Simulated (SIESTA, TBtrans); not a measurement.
# point contact of two Ir(111) tips, apexes (Ir and Ir) 2.74 Å apart as built, 3 x 3 cell (relaxed at zero bias, lead layers held): electron transport, part 3 of 3

The experiment to be met: low-temperature conductance histograms of Rh, Pd, Ir and Pt show a single peak, centred between 1.5 and 2.5 G0, taken as a one-atom contact (Quantum properties of atomic-sized conductors (review, 2002), arXiv cond-mat/0208239). Aim: how much does the transmission of point contact of two Ir(111) tips, apexes (Ir and Ir) 2.74 Å apart as built, 3 x 3 cell (relaxed at zero bias, lead layers held) hang on the level of theory, and what does each level cost? The current runs along the third cell vector; the first and last atoms are layers of the leads.

SIESTA 5.4.2 and TBtrans 5.4.2; PBE, numerical atomic orbitals (SZP), PseudoDojo norm-conserving files converted to PSML; other levels are named step by step (the session's first sound run).

So far, conductance (G₀): step 5 (transmission at zero bias, case PBE, SZP, periodic) 0.888; step 7 (case basis SZ) 0.111. Also open channels of the lead: step 5 13.2.

## Step 8: The junction at zero bias, case functional LDA

This step: LDA, numerical atomic orbitals (SZP), PseudoDojo norm-conserving files converted to PSML; periodic run of the junction (SIESTA 5.4.2).

Changed here: functional LDA. The functional moves the levels of the channel against the Fermi level. The electrode was run again at this level first.

DEV.fdf

```
SystemLabel DEV
NumberOfAtoms 71
NumberOfSpecies 1
%block ChemicalSpeciesLabel
  1 77 Ir
%endblock ChemicalSpeciesLabel
LatticeConstant 1.0 Ang
%block LatticeVectors
  8.209510 0.000000 0.000000
  4.104755 7.109644 0.000000
  0.000000 0.000000 24.860021
%endblock LatticeVectors
AtomicCoordinatesFormat Ang
%block AtomicCoordinatesAndAtomicSpecies
  0.000000 0.000000 1.117173 1
  1.368252 2.369881 1.117173 1
  2.736503 4.739763 1.117173 1
  2.736503 0.000000 1.117173 1
  4.104755 2.369881 1.117173 1
  5.473006 4.739763 1.117173 1
  5.473006 0.000000 1.117173 1
  6.841258 2.369881 1.117173 1
  8.209510 4.739763 1.117173 1
  1.368252 0.789960 3.351518 1
  2.736503 3.159842 3.351518 1
  4.104755 5.529723 3.351518 1
  4.104755 0.789960 3.351518 1
  5.473006 3.159842 3.351518 1
  6.841258 5.529723 3.351518 1
  6.841258 0.789960 3.351518 1
  8.209510 3.159842 3.351518 1
  9.577761 5.529723 3.351518 1
  2.736503 1.579921 5.585864 1
  4.104755 3.949802 5.585864 1
  5.473006 6.319684 5.585864 1
  5.473006 1.579921 5.585864 1
  6.841258 3.949802 5.585864 1
  8.209510 6.319684 5.585864 1
  8.209510 1.579921 5.585864 1
  9.577761 3.949802 5.585864 1
  10.946013 6.319684 5.585864 1
  5.473900 4.627342 7.614375 1
  4.203100 2.426661 7.614468 1
  6.744345 2.426866 7.614375 1
  5.472535 3.159570 9.593401 1
  5.474631 3.160780 13.038651 1
  5.473570 4.628609 15.024703 1
  4.202728 2.426446 15.023470 1
  6.745281 2.425946 15.024704 1
  2.736503 1.579921 17.039811 1
  4.104755 3.949802 17.039811 1
  5.473006 6.319684 17.039811 1
  5.473006 1.579921 17.039811 1
  6.841258 3.949802 17.039811 1
  8.209510 6.319684 17.039811 1
  8.209510 1.579921 17.039811 1
  9.577761 3.949802 17.039811 1
  10.946013 6.319684 17.039811 1
  0.000000 0.000000 19.274157 1
  1.368252 2.369881 19.274157 1
  2.736503 4.739763 19.274157 1
  2.736503 0.000000 19.274157 1
  4.104755 2.369881 19.274157 1
  5.473006 4.739763 19.274157 1
  5.473006 0.000000 19.274157 1
  6.841258 2.369881 19.274157 1
  8.209510 4.739763 19.274157 1
  1.368252 0.789960 21.508503 1
  2.736503 3.159842 21.508503 1
  4.104755 5.529723 21.508503 1
  4.104755 0.789960 21.508503 1
  5.473006 3.159842 21.508503 1
  6.841258 5.529723 21.508503 1
  6.841258 0.789960 21.508503 1
  8.209510 3.159842 21.508503 1
  9.577761 5.529723 21.508503 1
  2.736503 1.579921 23.742848 1
  4.104755 3.949802 23.742848 1
  5.473006 6.319684 23.742848 1
  5.473006 1.579921 23.742848 1
  6.841258 3.949802 23.742848 1
  8.209510 6.319684 23.742848 1
  8.209510 1.579921 23.742848 1
  9.577761 3.949802 23.742848 1
  10.946013 6.319684 23.742848 1
%endblock AtomicCoordinatesAndAtomicSpecies
XC.Functional LDA
XC.Authors PW92
PAO.BasisSize SZP
PAO.EnergyShift 0.01 Ry
PAO.SplitNorm 0.15
Mesh.Cutoff 250 Ry
ElectronicTemperature 300 K
Spin non-polarized
MaxSCFIterations 200
SCF.MustConverge true
SCF.DM.Tolerance 0.0001
SCF.H.Tolerance 0.001 eV
SCF.Mixer.Method Pulay
SCF.Mixer.Weight 0.05
SCF.Mixer.History 10
WriteMullikenPop 1
%block kgrid.MonkhorstPack
  3 0 0 0.0
  0 3 0 0.0
  0 0 1 0.0
%endblock kgrid.MonkhorstPack
%block TS.Elecs
  Left
  Right
%endblock TS.Elecs
%block TS.Elec.Left
  HS ELEC.TSHS
  chemical-potential Left
  semi-inf-direction -A3
  electrode-position 1
  bulk false
  Eta 0.0001 eV
  Out-of-core true
  tbt.Out-of-core false
%endblock TS.Elec.Left
%block TS.Elec.Right
  HS ELEC.TSHS
  chemical-potential Right
  semi-inf-direction +A3
  electrode-position end -1
  bulk false
  Eta 0.0001 eV
  Out-of-core true
  tbt.Out-of-core false
%endblock TS.Elec.Right
%block TS.ChemPots
  Left
  Right
%endblock TS.ChemPots
%block TS.ChemPot.Left
  mu V/2
  contour.eq
    begin
      C-Left
      T-Left
    end
%endblock TS.ChemPot.Left
%block TS.Contour.C-Left
  part circle
  from -120.0 eV + V/2 to -10 kT + V/2
  points 40
  method g-legendre
%endblock TS.Contour.C-Left
%block TS.Contour.T-Left
  part tail
  from prev to inf
  points 10
  method g-fermi
%endblock TS.Contour.T-Left
%block TS.ChemPot.Right
  mu -V/2
  contour.eq
    begin
      C-Right
      T-Right
    end
%endblock TS.ChemPot.Right
%block TS.Contour.C-Right
  part circle
  from -120.0 eV - V/2 to -10 kT - V/2
  points 40
  method g-legendre
%endblock TS.Contour.C-Right
%block TS.Contour.T-Right
  part tail
  from prev to inf
  points 10
  method g-fermi
%endblock TS.Contour.T-Right
TS.Elecs.Neglect.Principal true
TS.Contours.Eq.Pole 2.5 eV
%block TS.Contours.nEq
  neq
%endblock TS.Contours.nEq
%block TS.Contour.nEq.neq
  part line
  from -|V|/2 - 5 kT to |V|/2 + 5 kT
  delta 0.02 eV
  method mid-rule
%endblock TS.Contour.nEq.neq
SaveElectrostaticPotential true
DM.UseSaveDM true
SolutionMethod diagon
TS.HS.Save true
```

Run with:

```sh
> OMP_NUM_THREADS=1 mpirun -n 8 siesta DEV.fdf > lda.scf0.out
```

The program printed:

```text
[...]
initatomlists: Number of atoms, orbitals, and projectors:     71   923  2272
siesta: k-grid: Number of k-points = 5
Attempting to read DM from file... Failed...
InitMesh: MESH = 72 x 72 x 240 = 1244160
[...]
iscf     Eharris(eV)        E_KS(eV)     FreeEng(eV)     dDmax    Ef(eV) dHmax(eV)
[...]
scf:   25  -221914.687921  -221914.687913  -221914.870297  0.000048 -1.577406  0.004014
   scf:   26  -221914.687924  -221914.687919  -221914.870303  0.000082 -1.577500  0.001693
   scf:   27  -221914.687936  -221914.687928  -221914.870307  0.000063 -1.577495  0.001203
   scf:   28  -221914.687940  -221914.687934  -221914.870309  0.000045 -1.577476  0.000946
[...]
SCF Convergence by DM+H criterion
max |DM_out - DM_in|         :     0.0000446194
max |H_out - H_in|      (eV) :     0.0009455824
SCF cycle converged after 28 iterations
siesta:         Total = -221914.687934
siesta:         Fermi =      -1.577476
dhscf: Vacuum level (max, mean) =    1.975324    1.352460 eV
Job completed
```

Wall time 2.2 min (8 MPI ranks of Arm Neoverse V1, shared host); peak memory 1.8 GiB.

The largest force on an atom between the electrode layers is 2.7 eV/Å.

## Step 9: Transmission at zero bias, case functional LDA

This step: LDA, numerical atomic orbitals (SZP), PseudoDojo norm-conserving files converted to PSML; Hamiltonian of the periodic cell between leads' self-energies (TBtrans 5.4.2).

TBT.fdf

```
TS.Voltage 0 eV
TBT.HS DEV.TSHS
%block TBT.k
  4 0 0 0.0
  0 4 0 0.0
  0 0 1 0.0
%endblock TBT.k
%block TBT.Contour.line
  from -0.62 eV to 0.62 eV
  delta 0.04 eV
  method mid-rule
%endblock TBT.Contour.line
TBT.T.Bulk true
TBT.DOS.Gf true
TBT.T.Eig 5
TBT.Elecs.Eta 0.0001 eV
%include DEV.fdf
```

Run with:

```sh
> OMP_NUM_THREADS=1 mpirun -n 8 tbtrans TBT.fdf > lda.tbt0.out
```

The program printed:

```text
[set-up: chosen lines alone; mixer, timer, moment and ruler lines and repeats of a warning are left out throughout]
                           *  WELCOME TO TBtrans  *
reinit: Reading from file TBT.fdf
reinit: System Label: DEV
tbt: Number of transport k-points = 10
tbt: Electronic temperature (reference)             =  300.0000 K
tbt: No applied bias
tbt:           >> Electrodes <<
tbt: >> Left
tbt:   Chemical shift                               =    0.000000 eV
tbt:   Electronic temperature                       =  300.000000 K
[...]
tbt:   Electronic temperature                       =  300.000000 K
tbt:   Electrode self-energy imaginary Eta          =  0.1000E-03 eV
ts:              >> TBtrans contour <<
 Left principal cell is perfect!
 Right principal cell is perfect!
Region (17): [A]-device
  [ 28 -- 44 ]
  [ 1 -- 27 ]
  [ 28 -- 31 ]
  [ 45 -- 71 ]
  [ 32 -- 44 ]
Region (2): [TRI] device region
tbt: [memory] sum of electrode and sparse: 36.500 MB
tbt: Estimated file size of DEV.TBT.nc: 1.111 MB
[...]
Currents (ensure entire Fermi function window):
Left -> Right, V [V] / I [A]:  0.00000     V /  0.00000     A
Left -> Right, V [V] / P [W]:  0.00000     V /  0.00000     W
```

Run time: 3.5 min. Hardware: 8 MPI ranks; peak memory 0.87 GiB.

One spin. The transmission by energy, zero at the Fermi level:

```csv
energy (eV),transmission
-0.600,0.471
-0.480,0.827
-0.320,0.917
-0.200,0.887
-0.080,0.913
0.000,0.854
0.080,0.838
0.200,1.13
0.320,1.25
0.480,2.12
0.600,2.41
```

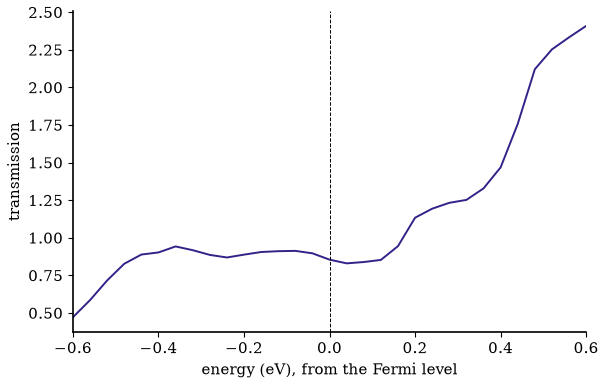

Transmission, plotted against energy.

The conductance is 0.863 G0, 2.8 % under that of the case PBE, SZP, periodic. The largest eigenchannels at the Fermi level pass 0.79, 0.044 and 0.019 (means over the transverse mesh).

## Step 10: Levels compared

This step: transmission of one junction over levels of basis, functional and code, with cost (SIESTA post-processed).

The levels are set side by side. They share one geometry, unless a row names other leads, so they differ by the settings that each row names.

Times from shared hosts. Ladder, by row:

```csv
level,program,"T at E_F, sum over listed spins",conductance (G0),r.m.s. of T(E) from the first row,"core-minutes, all zero-bias steps"
"PBE, SZP, periodic",TBtrans,0.8829,0.8877,0,50.14
basis SZ,TBtrans,0.1278,0.111,0.9857,24.57
functional LDA,TBtrans,0.8542,0.863,0.0598,49.63
```

1e-10 stands for smaller values and for energies where a level's lead has no channel. Table of transmission by energy, zero at the Fermi level:

```csv
energy (eV),"PBE, SZP, periodic",basis SZ,functional LDA
-0.600,0.446,0.115,0.471
-0.480,0.781,0.0957,0.827
-0.320,0.880,0.0685,0.917
-0.200,0.894,0.0650,0.887
-0.080,0.934,0.0854,0.913
0.000,0.883,0.128,0.854
0.080,0.846,0.116,0.838
0.200,1.05,0.336,1.13
0.320,1.23,0.627,1.25
0.480,1.90,0.432,2.12
0.600,2.43,0.167,2.41
```

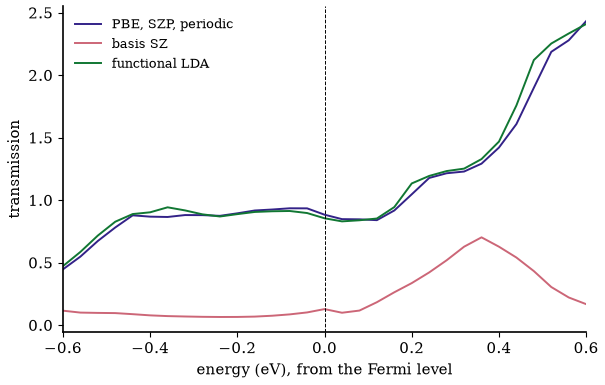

Transmission, plotted against energy.

## Step 11: Outcome

```yaml
conductance_pbe_szp_periodic: 0.888 G₀
conductance_basis_sz: 0.111 G₀
conductance_functional_lda: 0.863 G₀
largest_force_component_left_on_a_free_atom_in_the_relaxation_shown_at_its_settings: 0.0416 eV/Å
```

The conductance is 0.888 G0 by PBE, SZP, periodic and spans 0.111 (basis SZ) to 0.888 G0 (PBE, SZP, periodic) over the 3 levels of the ladder counted here; side tests aren't counted. So the choice decides the result. Against the experiment, the case PBE, SZP, periodic gives 0.888 G0, which is lower; 0 of the 3 cases fall between 1.5 and 2.5 G0. A histogram averages over many geometries, of which this is one. Among rungs that give a conductance the cost spans 25 to 50 core-minutes on shared hosts, where costs within about 30 % count as alike and the number of cycles enters too; among the ladder's rungs the cheapest within 10 % of the conductance by PBE, SZP, periodic is functional LDA or PBE, SZP, periodic, a match at the Fermi level that need not hold over the whole curve. The lower face lies in the electrode layer itself, so the junction's own Hamiltonian is kept there and the leads enter by their self-energies alone. In the case basis SZ T(E) doesn't run one way near the Fermi level; it lies from 0.085 to 0.13 within 0.08 eV. The transverse mesh and the energy step were not refined, so the conductance is not shown to be converged. After the relaxation the apexes stand 3.45 Å apart. Spin-orbit coupling is left out. Of the session's 11 records, 2 are not shown: repeated electrode runs and relaxations, cycles of the same form as earlier ones, some side tests of settings, or summaries that rest on unsound runs.

[Logs are printed without paths, hosts, clocks, repeated set-up lines and the standing remarks that a program may print on its own settings, such as how far it seeks lower states.]

[Hosts, paths, dates, database ids (printed as entryN), source tags and the programs' standing remarks are cut or masked in the printed files.]

[The hand estimate by Mott's formula is printed only where it lies within 25 % of the full integral.]
